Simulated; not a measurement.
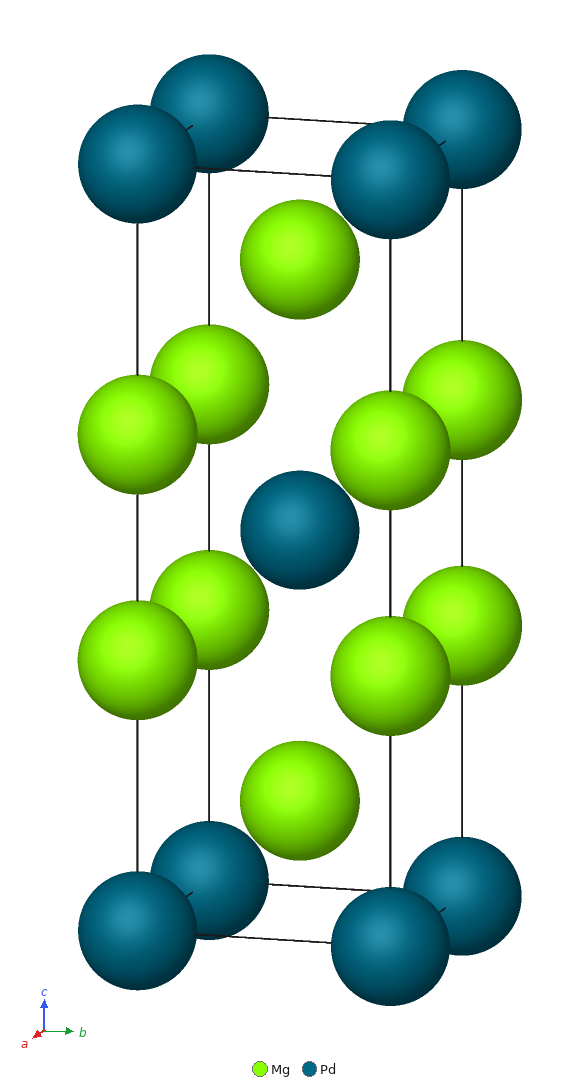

View slightly off an axis, drawn as a spheres-only model. The lines enclose the conventional unit cell; boundary atoms appear with their images. Cell: a = 3.237 Å, b = 3.401 Å, c = 10.107 Å, α = 90.00°, β = 90.00°, γ = 90.00°.

Explain the picture.

The structure is one of Mg$_{2}$Pd. Space group: Immm (No. 71). Lattice: body-centred orthorhombic. Cell content 4 Mg, 2 Pd; Z = 2.

Its origin is a structure listed in the Materials Project. The cell was then strained or its atoms displaced on purpose. It was set up as input for a calculation with the program.

Run time: the PBE cell relaxation behind this (6 atoms in its input) was stopped at its time limit after 2.1 min of wall time on one thread (processor not recorded). The program was a development build.
